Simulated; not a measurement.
**RbMnF3: which magnetic order is lowest**

Does RbMnF3 prefer parallel or opposed moments?

Program: an electronic-structure code. Level of theory: PBEsol with U = 4 eV on Mn d; plane-wave spin-polarised DFT, collinear, PAW, self-consistent single point; PAW set soft_1. Results are calculated unless marked as measured.

## 1. The structure

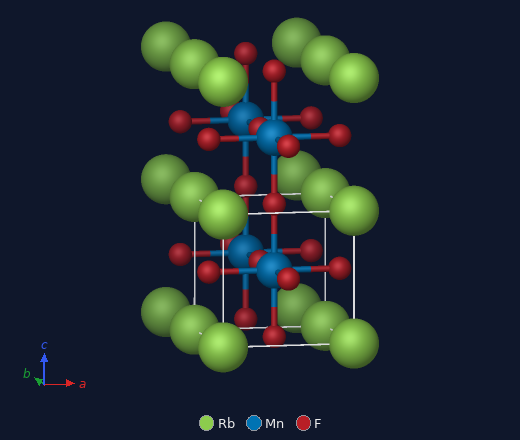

Start, viewed slightly off an axis; rubidium green, manganese blue, fluorine red. 1×2×2 cells are drawn. Some periodic images of atoms are drawn too.

## 2. Start 1: ferro +

The first start has every moment pointing the same way.

Contents of input.yaml:

```yaml
crystal:
  lattice:
    - [4.23247214, 0.0, 0.0]
    - [0.0, 4.23247214, 0.0]
    - [0.0, 0.0, 4.23247214]
  atoms:
    - { symbol: Rb, position: [0.0, 0.0, 0.0] }
    - { symbol: Mn, position: [0.5, 0.5, 0.5], spin: 4.5 }
    - { symbol: F, position: [0.5, 0.0, 0.5] }
    - { symbol: F, position: [0.5, 0.5, 0.0] }
    - { symbol: F, position: [0.0, 0.5, 0.5] }
magnetization:
  spin_polarized: true
kpoints:
  mp_grid: { grid: [6, 6, 6] }
hamiltonian:
  xc: pbesol
  hubbard:
    sites: [{ species: Mn, l: d, u_eff: 4.0 }]
    projectors: ortho-atomic
  pseudopotentials: { kind: paw, paw: { folder: soft_1 }, xc_functional: pbe }
scf:
  occupations: { method: fermi_dirac, width: 0.05 }
checkpoint:
  write: ground.run
  compress: false
  write_wavefunctions: false
  write_every: 100000
```

Launch:

```sh
> dft run input.yaml --threads 4 --pin off --max-ram 8192MiB --backend cpu --events-out ev --progress --plain --runs-dir out
```

Numbers of over 12 decimals in the logs are rounded to 6 here.

Output:

```text
Engine: dft, x86_64-unknown-linux-gnu
Pseudopotentials: kind: paw
Pseudopotential: Rb, paw, valence charge 9, recommended cutoff 420 eV (normal), soft_1/Rb.paw
Pseudopotential: Mn, paw, valence charge 15, recommended cutoff 420 eV (normal), soft_1/Mn.paw
Pseudopotential: F, paw, valence charge 7, recommended cutoff 420 eV (normal), soft_1/F.paw
Functional definition: PBEsol
  exchange = pbesol_x
  correlation = pbesol_c
Crystal: 5 atoms, lattice volume = 75.820 Å³
Basis set: ecut = 420 eV, 1503 PW (Γ)
Bands: 30, of which v1, the nominal top of the filled ones, is band 23 counted from 1 (22 counted from 0)
Symmetry: 48 space group operations
Space group: Pm-3m (ITA 221), of the structure as read, at distance tolerance 4.2e-5 Å
Magnetic group: BNS 221.92 (UNI 1594), of the structure as read, at distance tolerance 4.2e-5 Å
k-points: 20 of 216
Non-local potential: Rb, projectors of the file, l = 0: 3, l = 1: 2, l = 2: 2
Non-local potential: Mn, projectors of the file, l = 0: 3, l = 1: 2, l = 2: 3, l = 3: 1
Non-local potential: F, projectors of the file, l = 0: 2, l = 1: 2, l = 2: 1
PAW form: soft (Blöchl's): semilocal exchange-correlation on the pseudo side does not see the compensation charge
PAW frozen core: Rb, regenerated for the run's functional, and the local potential with it (the file was generated under x = pbe(κ = 0.804, μ = 0.219515), c = pbe(β = 0.066725))
PAW frozen core: Mn, regenerated for the run's functional, and the local potential with it (the file was generated under x = pbe(κ = 0.804, μ = 0.219515), c = pbe(β = 0.066725))
PAW frozen core: F, regenerated for the run's functional, and the local potential with it (the file was generated under x = pbe(κ = 0.804, μ = 0.219515), c = pbe(β = 0.066725))
PAW one-centre angular grid: Rb, 110 points (default); XC on 64 Gauss nodes
PAW one-centre angular grid: Mn, 590 points (default); XC on 64 Gauss nodes
PAW one-centre angular grid: F, 110 points (default); XC on 64 Gauss nodes
Initial density: superposition of atomic densities (chi_scale 0.1, normalization cell, long waves kept (reshape's long-wave potential 0.00 eV rms))
Starting moments: Σ|m| = 4.5 μB on 1 of 5 sites
Initial wavefunctions: pseudopotential atomic-orbital guess
Functional: x = pbesol(κ = 0.804, μ = 0.123457), c = pbesol(β = 0.046)
SCF iter   1: F=—  HF=-9505.147118 eV  |F-HF|=—  |Δ(HF+E_count)|=         —  Δρ=4.04e-1 (↑1.70e-1 ↓4.04e-1)  dr2=2.31e2  dr2_m=1.32e1  M=2.167 μB ∫|m|=2.167 μB  β_m=0.30  ethr=3.10e-3  ⟨swp⟩=6.2  Hψ=5147  notcnv=0
preconditioner: auto → Kerker (q_TF=auto, 2.501 Å⁻¹)  [metal: Δε(μ)=0.001 eV  Ē_g=12.781 eV  σ=0.050 eV  W_gap=0.00  n_scr=18 (ndim 8)  ℏωp=25.2 eV  f_vac=0.003  D(μ)=11.21/eV (n_scr^D=178)]
spin=Collinear: Kerker preconditioning applied to the charge; magnetization (m = ρ↑ − ρ↓) channel mixes plain (no charge-response kernel on spin).
SCF iter   2: F=—  HF=-9491.259625 eV  |F-HF|=—  |Δ(HF+E_count)|=    1.39e1  Δρ=9.31e-2 (↑5.33e-2 ↓9.31e-2)  dr2=5.15e0  dr2_m=1.75e0  M=5.000 μB ∫|m|=5.000 μB  β_m=1.00  ethr=3.10e-3  ⟨swp⟩=4.0  Hψ=3504  notcnv=0  defer=44
preconditioner: auto → Resta (q_TF=auto, 2.501 Å⁻¹)  ε∞=4.8  [insulator: Δε(μ)=0.913 eV  Ē_g=11.841 eV  σ=0.050 eV  W_gap=1.00  n_scr=18 (ndim 8)  ℏωp=23.0 eV  f_vac=0.001  D(μ)=0.00/eV (n_scr^D=0)  ε∞_Penn≈4.8]
spin=Collinear: Resta preconditioning applied to the charge; magnetization (m = ρ↑ − ρ↓) channel mixes plain (no charge-response kernel on spin).
SCF iter   3: F=—  HF=-9489.900835 eV  |F-HF|=—  |Δ(HF+E_count)|=    1.36e0  Δρ=3.38e-2 (↑2.61e-2 ↓3.38e-2)  dr2=1.61e0  dr2_m=3.43e-2  M=5.000 μB ∫|m|=5.003 μB  β_m=1.00  ethr=3.10e-3  ⟨swp⟩=2.6  Hψ=2739  notcnv=0  defer=61
SCF iter   4: F=—  HF=-9490.238194 eV  |F-HF|=—  |Δ(HF+E_count)|=   3.37e-1  Δρ=1.80e-2 (↑1.80e-2 ↓8.77e-3)  dr2=3.27e-1  dr2_m=4.94e-2  M=5.000 μB ∫|m|=5.003 μB  β_m=0.30  ethr=3.10e-3  ⟨swp⟩=2.9  Hψ=2729  notcnv=0  defer=79
Mixer restart at iter 4: flushing history
spin-set hold released at iteration 4 (site moments contracting): the magnetisation degrees of freedom join the quasi-Newton model from the next iteration; the mixer history was flushed
SCF iter   5: F=—  HF=-9490.430089 eV  |F-HF|=—  |Δ(HF+E_count)|=   1.92e-1  Δρ=7.75e-3 (↑7.75e-3 ↓5.01e-3)  dr2=9.94e-2  dr2_m=1.45e-2  M=5.000 μB ∫|m|=5.004 μB  β_m=0.52  ethr=7.27e-4  ⟨swp⟩=2.5  Hψ=2300  notcnv=0  defer=70
SCF iter   6: F=—  HF=-9490.704333 eV  |F-HF|=—  |Δ(HF+E_count)|=   2.74e-1  Δρ=3.16e-3 (↑3.16e-3 ↓2.61e-3)  dr2=2.55e-2  dr2_m=1.58e-3  M=5.000 μB ∫|m|=5.003 μB  β_m=0.58  ethr=2.21e-4  ⟨swp⟩=3.1  Hψ=2462  notcnv=0  defer=70
SCF iter   7: F=—  HF=-9490.716191 eV  |F-HF|=—  |Δ(HF+E_count)|=   1.19e-2  Δρ=1.08e-3 (↑9.58e-4 ↓1.08e-3)  dr2=4.56e-3  dr2_m=8.46e-5  M=5.000 μB ∫|m|=5.003 μB  β_m=0.79  ethr=5.67e-5  ⟨swp⟩=2.8  Hψ=2523  notcnv=0  defer=62
SCF iter   8: F=—  HF=-9490.715903 eV  |F-HF|=—  |Δ(HF+E_count)|=   2.88e-4  Δρ=5.91e-4 (↑5.91e-4 ↓5.19e-4)  dr2=8.21e-4  dr2_m=1.36e-5  M=5.000 μB ∫|m|=5.002 μB  β_m=0.75  ethr=1.01e-5  ⟨swp⟩=2.2  Hψ=1905  notcnv=0  defer=62
SCF iter   9: F=—  HF=-9490.715734 eV  |F-HF|=—  |Δ(HF+E_count)|=   1.69e-4  Δρ=1.40e-4 (↑1.40e-4 ↓1.24e-4)  dr2=5.58e-5  dr2_m=5.49e-7  M=5.000 μB ∫|m|=5.002 μB  β_m=0.88  ethr=1.83e-6  ⟨swp⟩=2.0  Hψ=1834  notcnv=0  defer=62
SCF iter  10: F=—  HF=-9490.715732 eV  |F-HF|=—  |Δ(HF+E_count)|=   2.56e-6  Δρ=2.16e-5 (↑2.16e-5 ↓1.85e-5)  dr2=8.08e-7  dr2_m=9.96e-8  M=5.000 μB ∫|m|=5.002 μB  β_m=0.94  ethr=1.24e-7  ⟨swp⟩=2.8  Hψ=2074  notcnv=0  defer=62
SCF iter  11: F=—  HF=-9490.715733 eV  |F-HF|=—  |Δ(HF+E_count)|=   1.21e-6  Δρ=7.89e-6 (↑7.89e-6 ↓6.01e-6)  dr2=1.52e-7  dr2_m=2.49e-9  M=5.000 μB ∫|m|=5.002 μB  β_m=0.97  ethr=2.22e-10  ⟨swp⟩=3.0  Hψ=2924  notcnv=0
iter 12 met the thresholds in force, and the SCF goes on: an eigenvalue changes by 0.10 meV, over its tolerance of 0.06 meV (output.eigenvalues, Limitations)
SCF iter  12: F=-9490.715733 eV  HF=-9490.715733 eV  |F-HF|=1.25e-8  |Δ(HF+E_count)|=   1.77e-7  Δρ=2.20e-6 (↑2.20e-6 ↓1.39e-6)  dr2=7.55e-9  dr2_m=4.45e-10  M=5.000 μB ∫|m|=5.002 μB  β_m=0.98  ethr=2.22e-10  ⟨swp⟩=2.0  Hψ=2261  notcnv=0
SCF iter  13: F=-9490.715733 eV  HF=-9490.715733 eV  |F-HF|=4.89e-10  |Δ(HF+E_count)|=   1.95e-9  Δρ=4.83e-7 (↑4.40e-7 ↓4.83e-7)  dr2=4.69e-10  dr2_m=2.85e-12  M=5.000 μB ∫|m|=5.002 μB  ethr=1.68e-11  ⟨swp⟩=1.0  Hψ=3090  notcnv=0
SCF 1 converged in 13 iterations: F = -9490.715733 eV  dr2 = 4.69e-10
  greatest PAW one-centre occupation: 1.000 electrons in one spin orbital (limit 2), on the Mn atom at site 1 (counted from 0), in its partial waves of l = 1
SCF converged after 13 iterations
an eigenvalue changed by more than its tolerance at an iteration that met the thresholds in force, so the SCF went on 1 time: the last check found none over its tolerance
Magnetization: 5.0000 μB (25.0000 up, 20.0000 down)
Absolute magnetization: 5.0024 μB (∫|ρ↑−ρ↓|, with the PAW one-centre terms)
Spin contamination: 0.0043 ħ² per cell (⟨S²⟩ above its minimum at these occupations)
Per-site moments (μB) at R_I (Å): [(0.00090566, 1.234534), (4.232060, 0.872947378875), (0.050154, 0.872947378875), (0.050154, 0.872947378875), (0.050154, 0.872947378875)]
Free energy (F): -9490.715733 eV
Harris-Foulkes:  -9490.715733 eV  (|F-HF|=4.89e-10)
Internal energy: -9490.715733 eV  (E = F + TS)
E sigma→0 (E₀):  -9490.715733 eV
Fermi energy:    7.712155 eV
--- Per-component energies (eV) ---
  E_band       = -486.157255
  E_kinetic    = 1085.371885
  E_local      = -5188.872418  (includes V_loc(G=0)·N_el)
  E_nonlocal   = 924.994452
  E_hartree    = 1939.081309
  E_xc         = -456.170188
  E_vxc        = -558.000881  (∫ρ·V_xc dr)
  E_hubbard    = 0.437158  (on-site DFT+U / exact-exchange correction)
  E_vhub       = -9.535572  (the Hubbard potential's part of the band-sum identity)
  E_paw        = -4472.540552  (= ΣΔE_a)
  E_vpaw       = -618.279733  (= ΣTr[D̂ρ^β])
  E_aug_tail   = 0.002107  (compensation charges beyond the density's cutoff)
  E_ewald      = -3323.440135
  E_core_change = 0.420650  (= ΣΔE_core)
  E_smearing   = -0.000000  (= −TS)
  E_closure    = 0.000000  (closes the sum)
  Σ components = -9490.715733   (vs F -9490.715733, Δ=0.00e0)
Occupation matrices written to <dir>
```

The job ended after 7.3 s (4 threads of Intel Xeon Platinum 8488C (Sapphire Rapids), shared host; peak memory 0.5 GiB; 6.4 s of CPU time).

Reading the cycles: dr2 is the Hartree energy of the density residual (eV), the measure of convergence; HF is the Harris–Foulkes estimate of the energy, which meets the free energy F at convergence.

Site moment by atom:

| atom | site moment (μB) |
| --- | --- |
| Rb1 | 0.00 |
| Mn2 | 4.23 |
| F3 | 0.05 |
| F4 | 0.05 |
| F5 | 0.05 |

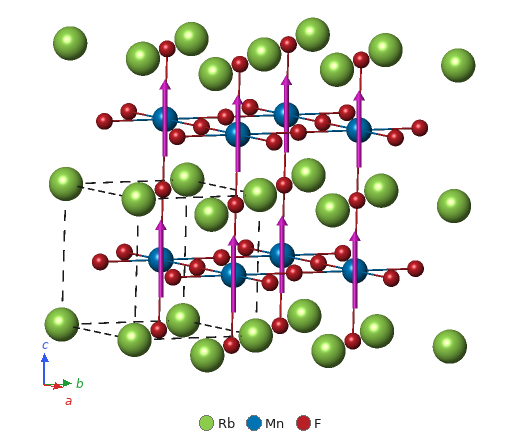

Site moment as arrows, the longest 4.23 μB. Up and down stand for the sign. Arrows give size and sign along the axis of quantisation, drawn up and down the page. 2×2×2 cells are drawn. Some periodic images of atoms are drawn too.

The run ends ferromagnetic, with moments up to 4.23 μB.

## 3. Start 2: antiferro q=(1/2,1/2,1/2) +−

Wavevectors q are in fractions of the reciprocal vectors of the first cell as typed.

Opposed moments come next; the k mesh has the same density, so that energies compare.

To compare like with like, the orbital state of the lowest run so far is carried over.

This order needs a doubled cell of 10 atoms.

Contents of input.yaml:

```yaml
crystal:
  lattice:
    - [8.46494428, 0.0, 0.0]
    - [4.23247214, 4.23247214, 0.0]
    - [4.23247214, 0.0, 4.23247214]
  atoms:
    - { symbol: Rb, position: [0.0, 0.0, 0.0] }
    - { symbol: Rb, position: [0.5, 0.0, 0.0] }
    - { symbol: Mn, position: [0.75, 0.5, 0.5], spin: 4.5 }
    - { symbol: Mn, position: [0.25, 0.5, 0.5], spin: -4.5 }
    - { symbol: F, position: [0.0, 0.0, 0.5] }
    - { symbol: F, position: [0.5, 0.0, 0.5] }
    - { symbol: F, position: [0.0, 0.5, 0.0] }
    - { symbol: F, position: [0.5, 0.5, 0.0] }
    - { symbol: F, position: [0.5, 0.5, 0.5] }
    - { symbol: F, position: [0.0, 0.5, 0.5] }
magnetization:
  spin_polarized: true
kpoints:
  mp_grid: { grid: [3, 6, 6] }
hamiltonian:
  xc: pbesol
  hubbard:
    occupation_matrices:
      a1_more:
        matrix:
          - [0.995, 0.0, 0.0, 0.0, 0.0]
          - [0.0, 0.998, 0.0, 0.0, 0.0]
          - [0.0, 0.0, 0.998, 0.0, 0.0]
          - [0.0, 0.0, 0.0, 0.995, 0.0]
          - [0.0, 0.0, 0.0, 0.0, 0.998]
      a1_less:
        matrix:
          - [0.0705, 0.0, 0.0, 0.0, 0.0]
          - [0.0, 0.0256, 0.0, 0.0, 0.0]
          - [0.0, 0.0, 0.0256, 0.0, 0.0]
          - [0.0, 0.0, 0.0, 0.0705, 0.0]
          - [0.0, 0.0, 0.0, 0.0, 0.0256]
    sites:
      - { site: 2, l: d, u_eff: 4.0, starting_ns: [{ spin: up, occupation_matrix: a1_more }, { spin: down, occupation_matrix: a1_less }] }
      - { site: 3, l: d, u_eff: 4.0, starting_ns: [{ spin: up, occupation_matrix: a1_less }, { spin: down, occupation_matrix: a1_more }] }
    projectors: ortho-atomic
  pseudopotentials: { kind: paw, paw: { folder: soft_1 }, xc_functional: pbe }
scf:
  occupations: { method: fermi_dirac, width: 0.05 }
  lower_state_search: "off"
checkpoint:
  write: ground.run
  compress: false
  write_wavefunctions: false
  write_every: 100000
```

Output:

```text
[...]
Crystal: 10 atoms, lattice volume = 151.639 Å³
Basis set: ecut = 420 eV, 2975 PW (Γ)
Bands: 60, of which v1, the nominal top of the filled ones, is band 45 counted from 1 (44 counted from 0)
Symmetry: 48 space group operations
[...]
k-points: 10 of 108
[...]
Starting moments: Σ|m| = 9 μB on 2 of 10 sites
Starting magnetic order: antiferromagnet; a translation exchanges its spin sublattices: spin-degenerate at every k-point
[...]
SCF iter   1: F=—  HF=-19010.392071 eV  |F-HF|=—  |Δ(HF+E_count)|=         —  Δρ=3.01e-1 (↑3.01e-1 ↓3.01e-1)  dr2=4.42e2  dr2_m=2.35e1  M=0.000 μB ∫|m|=2.795 μB  β_m=0.30  ethr=3.10e-3  ⟨swp⟩=6.2  Hψ=2324  notcnv=0  defer=3
[...]
SCF iter  12: F=-18981.480948 eV  HF=-18981.480948 eV  |F-HF|=4.45e-9  |Δ(HF+E_count)|=   5.97e-8  Δρ=9.32e-7 (↑9.32e-7 ↓9.32e-7)  dr2=3.85e-9  dr2_m=1.71e-10  M=0.000 μB ∫|m|=9.664 μB  ethr=8.01e-11  ⟨swp⟩=1.0  Hψ=1429  notcnv=0
SCF 1 converged in 12 iterations: F = -18981.480948 eV  dr2 = 3.85e-9
[...]
SCF converged after 12 iterations
[...]
Magnetization: 0.0000 μB (45.0000 up, 45.0000 down)
Absolute magnetization: 9.6704 μB (∫|ρ↑−ρ↓|, with the PAW one-centre terms)
[...]
Per-site moments (μB) at R_I (Å): [(-3.975038736519286e-16, 1.234534), (3.9750387365192915e-16, 1.234534), (4.211716, 0.872947), (-4.211716, 0.872947), (3.076036088823361e-17, 0.872947378875), (-3.0760360888233254e-17, 0.872947378875), (3.423570865974486e-17, 0.872947378875), (-3.423570865974484e-17, 0.872947378875), (-3.887895398961087e-16, 0.872947), (4.594355607819527e-16, 0.872947)]
Free energy (F): -18981.480948 eV
[...]
Internal energy: -18981.480948 eV  (E = F + TS)
E sigma→0 (E₀):  -18981.480948 eV
Fermi energy:    7.358327 eV
[...]
--- Specified on-site occupations, and those of the state reported ---
  electrons in the specified blocks: 10.4036 specified, 10.4327 found
  site 3 (l=d) ↑: largest change of an orbital's occupation 0.0058; electrons 0.2178 specified, 0.2315 found; spectral distance 0.0083
  site 2 (l=d) ↓: largest change of an orbital's occupation 0.0058; electrons 0.2178 specified, 0.2315 found; spectral distance 0.0083
[...]
Occupation matrices written to <dir>
```

Elapsed: 1.9 s, on 4 threads; peak memory 0.77 GiB.

Site moment by atom:

| atom | site moment (μB) |
| --- | --- |
| Rb1 | 0.00 |
| Rb2 | 0.00 |
| Mn3 | 4.21 |
| Mn4 | -4.21 |
| F5 | 0.00 |
| F6 | 0.00 |
| F7 | 0.00 |
| F8 | 0.00 |
| F9 | 0.00 |
| F10 | 0.00 |

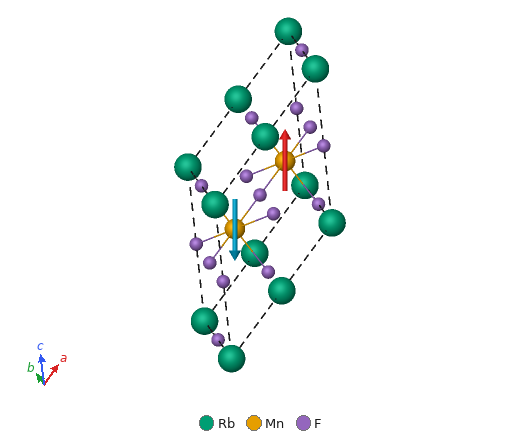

Site moment as arrows, the longest 4.21 μB. Up and down stand for the sign. Arrows give size and sign along the axis of quantisation, drawn up and down the page. The two directions have two colours. Some periodic images of atoms are drawn too.

The run ends antiferromagnetic, with moments up to 4.21 μB, 4.95 meV an atom below the first run in free energy.

## 4. Start 3: antiferro q=(0,1/2,1/2) +−

A self-consistent run from these starting moments shows which magnetic state they lead to.

To compare like with like, the orbital state of the lowest run so far is carried over.

The cell is doubled to 10 atoms to hold this order.

This run holds the same structure in another cell (a 8.465 → 4.232 Å, b 5.986 → 8.465 Å, α 60.0 → 45.0°, β 45.0 → 90.0°, γ 45.0 → 90.0°).

Contents of input.yaml:

```yaml
crystal:
  lattice:
    - [4.23247214, 0.0, 0.0]
    - [0.0, 8.46494428, 0.0]
    - [0.0, 4.23247214, 4.23247214]
  atoms:
    - { symbol: Rb, position: [0.0, 0.0, 0.0] }
    - { symbol: Rb, position: [0.0, 0.5, 0.0] }
    - { symbol: Mn, position: [0.5, 0.0, 0.5], spin: 4.5 }
    - { symbol: Mn, position: [0.5, 0.5, 0.5], spin: -4.5 }
    - { symbol: F, position: [0.5, 0.75, 0.5] }
    - { symbol: F, position: [0.5, 0.25, 0.5] }
    - { symbol: F, position: [0.5, 0.25, 0.0] }
    - { symbol: F, position: [0.5, 0.75, 0.0] }
    - { symbol: F, position: [0.0, 0.0, 0.5] }
    - { symbol: F, position: [0.0, 0.5, 0.5] }
magnetization:
  spin_polarized: true
kpoints:
  mp_grid: { grid: [6, 3, 6] }
hamiltonian:
  xc: pbesol
  hubbard:
    occupation_matrices:
      a1_more:
        matrix:
          - [0.9942, 0.0, 0.0, 0.0, 0.0]
          - [0.0, 0.998, 0.0, 0.0, 0.0]
          - [0.0, 0.0, 0.998, 0.0, 0.0]
          - [0.0, 0.0, 0.0, 0.9942, 0.0]
          - [0.0, 0.0, 0.0, 0.0, 0.998]
      a1_less:
        matrix:
          - [0.0763, 0.0, 0.0, 0.0, 0.0]
          - [0.0, 0.0263, 0.0, 0.0, 0.0]
          - [0.0, 0.0, 0.0263, 0.0, 0.0]
          - [0.0, 0.0, 0.0, 0.0763, 0.0]
          - [0.0, 0.0, 0.0, 0.0, 0.0263]
    sites:
      - { site: 2, l: d, u_eff: 4.0, starting_ns: [{ spin: up, occupation_matrix: a1_more }, { spin: down, occupation_matrix: a1_less }] }
      - { site: 3, l: d, u_eff: 4.0, starting_ns: [{ spin: up, occupation_matrix: a1_less }, { spin: down, occupation_matrix: a1_more }] }
    projectors: ortho-atomic
  pseudopotentials: { kind: paw, paw: { folder: soft_1 }, xc_functional: pbe }
scf:
  occupations: { method: fermi_dirac, width: 0.05 }
  lower_state_search: "off"
checkpoint:
  write: ground.run
  compress: false
  write_wavefunctions: false
  write_every: 100000
```

Output:

```text
[...]
Crystal: 10 atoms, lattice volume = 151.639 Å³
Basis set: ecut = 420 eV, 2995 PW (Γ)
Bands: 60, of which v1, the nominal top of the filled ones, is band 45 counted from 1 (44 counted from 0)
Symmetry: 16 space group operations
[...]
k-points: 24 of 108
[...]
Starting moments: Σ|m| = 9 μB on 2 of 10 sites
[...]
Free energy (F): -18981.466149 eV
[...]
Internal energy: -18981.466149 eV  (E = F + TS)
E sigma→0 (E₀):  -18981.466149 eV
Fermi energy:    7.640005 eV
[...]
--- Specified on-site occupations, and those of the state reported ---
  electrons in the specified blocks: 10.4278 specified, 10.4254 found
[...]
Occupation matrices written to <dir>
[key lines of the parts left out:]
SCF converged after 13 iterations
Magnetization: 0.0000 μB (45.0000 up, 45.0000 down)
```

The job ended after 3.6 s (4 threads; peak memory 0.9 GiB; 14 s of CPU time).

Site moment by atom:

| atom | site moment (μB) |
| --- | --- |
| Rb1 | 0.00 |
| Rb2 | 0.00 |
| Mn3 | 4.22 |
| Mn4 | -4.22 |
| F5 | 0.00 |
| F6 | 0.00 |
| F7 | 0.00 |
| F8 | 0.00 |
| F9 | 0.05 |
| F10 | -0.05 |

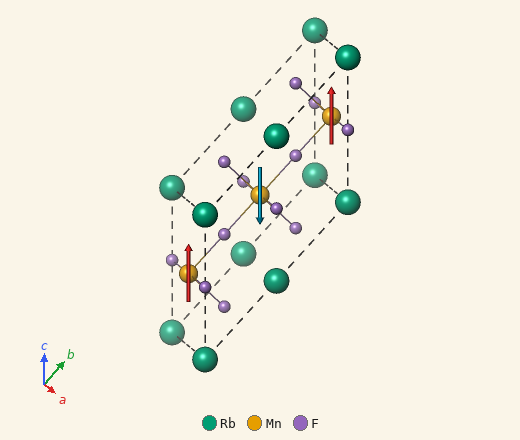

Site moment as arrows, the longest 4.22 μB. Up and down stand for the sign. Arrows give size and sign along the axis of quantisation, drawn up and down the page. The two directions have two colours. Some periodic images of atoms are drawn too.

The run ends antiferromagnetic, with moments up to 4.22 μB, 3.47 meV an atom below the first run in free energy.

[end of part 1 of 2]

[Logs and program files are shortened in this print: banners, set-up blocks, solver, clock and traceback lines can be left out without a mark of their own.]

[Logs are printed without paths, hosts, clocks, repeated set-up lines and the standing remarks that a program may print on its own settings, such as how far it seeks lower states.]

[Hosts, paths, dates, database ids (printed as entryN), source tags and the programs' standing remarks are cut or masked in the printed files.]

[Where a cell is said to come from a database of computed structures, the database is the Materials Project.]
